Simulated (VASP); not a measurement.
## ZnRe: one change and its effect

System: ZnRe (P1, 6 atoms in the cell).
Method of run 1: Kohn-Sham DFT of a periodic cell, PBE, VASP PAW PBE potentials, recommended, no spin polarisation (VASP 6.6.1).

The structure derives from a Materials Project entry. 

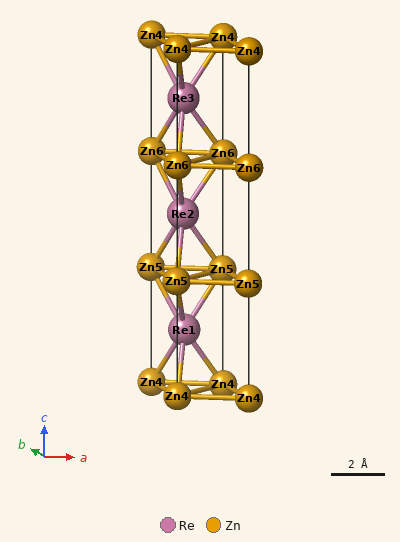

**Figure 1.** The input geometry (ball-and-stick view of the cell of the calculation, seen slightly off an axis; atoms are numbered from 1 in the order of the input).

### INCAR, run 1
```
SYSTEM = ZnRe
PREC = Accurate ; ENCUT = 520
EDIFF = 1E-6 ; ISMEAR = 1
SIGMA = 0.1 ; LREAL = .FALSE.
LASPH = .TRUE. ; NELM = 100
ALGO = Normal ; ISIF = 2
LWAVE = .FALSE. ; LCHARG = .FALSE.
GGA = PE ; NBANDS = 34
IMIX = 4 ; AMIX = 0.4
BMIX = 1.0 ; MAXMIX = -45
NELMDL = -12
```

### KPOINTS, run 1
```
regular mesh
0
G
  7 7 2
  0 0 0
```

### POSCAR, run 1
```
ZnRe
1.0
    2.7482183437      0.0000000000      0.0000000000
   -1.3741091718      2.3800269008      0.0000000000
    0.0000000000      0.0000000000     13.4821980000
Re Zn
3 3
Direct
    0.3422840000      0.6770230000      0.1674020000
    0.3248140000      0.6780790000      0.5009930000
    0.3311340000      0.6739920000      0.8341450000
    0.0033900000      0.0003580000      0.0012170000
   -0.0090660000     -0.0020530000      0.3322610000
    0.0067870000      0.0005010000      0.6660160000
```

Launched with:
```bash
cat potpaw_PBE.64/Re/POTCAR potpaw_PBE.64/Zn/POTCAR > POTCAR
mpirun -np 1 vasp_std > vasp.out
```

Hardware: 1 thread of AMD EPYC (Zen 5), 450 GiB of memory available, shared host.

### OSZICAR and lines of OUTCAR (run 1)
```
N       E                     dE             d eps       ncg     rms          rms(c)
DAV:   1     0.441812230730E+03    0.44181E+03   -0.26342E+04  5468   0.240E+03
DAV:   2     0.899330660817E+01   -0.43282E+03   -0.41892E+03  6252   0.925E+02
DAV:   3    -0.369900031399E+02   -0.45983E+02   -0.43293E+02  5870   0.277E+02
DAV:   4    -0.413116741315E+02   -0.43217E+01   -0.40122E+01  6392   0.659E+01
DAV:   5    -0.417574853436E+02   -0.44581E+00   -0.42408E+00  6070   0.145E+01
DAV:   6    -0.418283214841E+02   -0.70836E-01   -0.70081E-01  6200   0.448E+00
DAV:   7    -0.418399870991E+02   -0.11666E-01   -0.11595E-01  6256   0.128E+00
[...]
DAV:  18    -0.391863288785E+02    0.19338E-01   -0.20950E-01  6344   0.553E+00    0.137E+00
DAV:  19    -0.391843338386E+02    0.19950E-02   -0.23470E-02  6280   0.244E+00    0.940E-01
DAV:  20    -0.393568589305E+02   -0.17253E+00   -0.15235E+00  6144   0.132E+00    0.174E+00
DAV:  21    -0.391840684294E+02    0.17279E+00   -0.37654E+00  5774   0.116E+00    0.440E-01
DAV:  22    -0.391840016295E+02    0.66800E-04   -0.11036E-03  6184   0.688E-01    0.118E-01
DAV:  23    -0.391839721323E+02    0.29497E-04   -0.33114E-04  6270   0.299E-01    0.872E-02
DAV:  24    -0.391839711142E+02    0.10181E-05   -0.30585E-05  6024   0.863E-02    0.953E-02
DAV:  25    -0.391839698616E+02    0.12526E-05   -0.48103E-06  3536   0.371E-02    0.984E-02
DAV:  26    -0.391839695498E+02    0.31172E-06   -0.71248E-07  2712   0.252E-02
   1 F= -.39183970E+02 E0= -.39182445E+02  d E =-.457399E-02
[... from OUTCAR:]
  free energy    TOTEN  =       -39.18396955 eV
  energy without entropy =      -39.17939556  energy(sigma->0) =      -39.18244489
 E-fermi :   5.4665     XC(G=0): -12.7858     alpha+bet :-11.2141
  free  energy   TOTEN  =       -39.1839695498 eV
  energy  without entropy=      -39.1793955614  energy(sigma->0) =      -39.18244489
```

The input of run 2 differs as follows (lines with − go, lines with + come):
```diff
-NELMDL = -12
+NELMDL = -2
```

Predict how the results change.

Both reach the same energy, so the change doesn't alter the result. The SCF takes 17 iterations against 26. On the same kind of shared host run 2 took about 0.61 times as long.

### OSZICAR and lines of OUTCAR (run 2)
```
N       E                     dE             d eps       ncg     rms          rms(c)
DAV:   1     0.441812230730E+03    0.44181E+03   -0.26342E+04  5468   0.240E+03
DAV:   2     0.899330660817E+01   -0.43282E+03   -0.41892E+03  6252   0.925E+02    0.131E+02
DAV:   3    -0.371849824678E+02   -0.46178E+02   -0.47305E+02  5976   0.294E+02    0.258E+01
DAV:   4    -0.385285666548E+02   -0.13436E+01   -0.66262E+01  6210   0.160E+02    0.155E+01
DAV:   5    -0.395795530538E+02   -0.10510E+01   -0.22324E+01  6394   0.579E+01    0.146E+01
DAV:   6    -0.392739061172E+02    0.30565E+00   -0.70605E+00  6318   0.292E+01    0.118E+01
DAV:   7    -0.393323853430E+02   -0.58479E-01   -0.20566E+00  6368   0.166E+01    0.691E+00
DAV:   8    -0.392106546712E+02    0.12173E+00   -0.96606E-01  6320   0.137E+01    0.398E+00
DAV:   9    -0.391876362846E+02    0.23018E-01   -0.17457E-01  6318   0.612E+00    0.114E+00
DAV:  10    -0.391851292238E+02    0.25071E-02   -0.34457E-02  5768   0.289E+00    0.109E+00
DAV:  11    -0.391842464246E+02    0.88280E-03   -0.80933E-03  5744   0.181E+00    0.671E-01
DAV:  12    -0.391839398795E+02    0.30655E-03   -0.34139E-03  5968   0.103E+00    0.132E-01
DAV:  13    -0.391839719333E+02   -0.32054E-04   -0.89903E-04  5928   0.441E-01    0.564E-02
DAV:  14    -0.391839731560E+02   -0.12226E-05   -0.18428E-04  6056   0.234E-01    0.242E-02
DAV:  15    -0.391839705211E+02    0.26349E-05   -0.65969E-05  5400   0.110E-01    0.117E-02
DAV:  16    -0.391839691536E+02    0.13675E-05   -0.10246E-05  3304   0.544E-02    0.823E-03
DAV:  17    -0.391839692904E+02   -0.13677E-06   -0.12066E-06  2944   0.221E-02
   1 F= -.39183969E+02 E0= -.39182440E+02  d E =-.458663E-02
[... from OUTCAR:]
  free energy    TOTEN  =       -39.18396929 eV
  energy without entropy =      -39.17938266  energy(sigma->0) =      -39.18244041
 E-fermi :   5.4664     XC(G=0): -12.7858     alpha+bet :-11.2141
  free  energy   TOTEN  =       -39.1839692904 eV
  energy  without entropy=      -39.1793826615  energy(sigma->0) =      -39.18244041
```

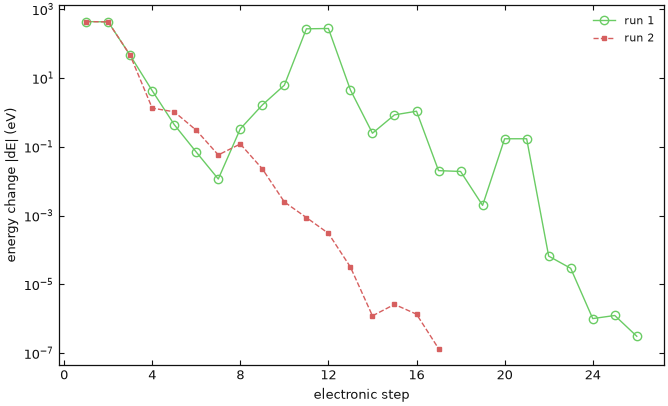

**Figure 2.** Convergence of the two runs: energy change |dE| against the electronic step. Run 1 takes 26 steps in all, and run 2 takes 17.

### The two runs side by side

```tsv
quantity	run 1	run 2
outcome	converged	converged
free energy per atom (eV)	−6.5307	−6.5307
energy per atom, smearing taken to zero (eV)	−6.5304	−6.5304
gap on the mesh (eV)	0.00	0.00
pressure (GPa)	−1.71	−1.77
largest force (eV/Å)	0.264	0.265
SCF iterations	26	17
irreducible k-points	50	50
plane waves at Γ	2390	2390
```

For both runs: Spin–orbit coupling is left out, which matters for Re.

Cost: of two timed runs behind this (PBE single point; inputs of 6 atoms), the shorter took 2.1 min of wall time and the longer 3.4 min, on one MPI rank of AMD EPYC 9R45 (Zen 5). The machines were shared with other jobs.
